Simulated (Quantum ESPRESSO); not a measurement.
# How the atoms sit in Na₃Bi

Na₃Bi in the hexagonal space group P6₃/mmc, with a = 5.307 Å and c = 9.437 Å. This is the relaxed structure, by LDA in Quantum ESPRESSO.

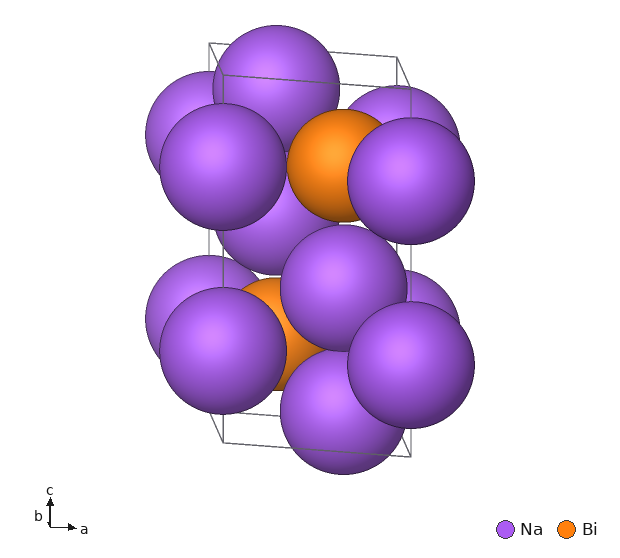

Balls are drawn so that nearest neighbours touch.

Of the 6 Na atoms in the cell, 2 have six Na and three Bi neighbours, three at 3.06 Å and six at 3.45 Å. The other 4 have seven Na and four Bi neighbours, two at 3.14–3.15 Å and nine at 3.44–3.45 Å. Around each Bi lie 11 Na, five at 3.06–3.14 Å and six at 3.45 Å.

With 2 formula units in a cell of 230.2 Å³ the density is 4.01 g/cm³.

Cost of the run (Quantum ESPRESSO's pw.x, cell relaxation, LDA, Na3Bi, 8 atoms, k-mesh 6×6×4, cutoff 1197.3 eV): 19 min of wall time on 4 MPI ranks of Arm Neoverse V1, shared host.

[This study's Quantum ESPRESSO runs used version 7.5.]
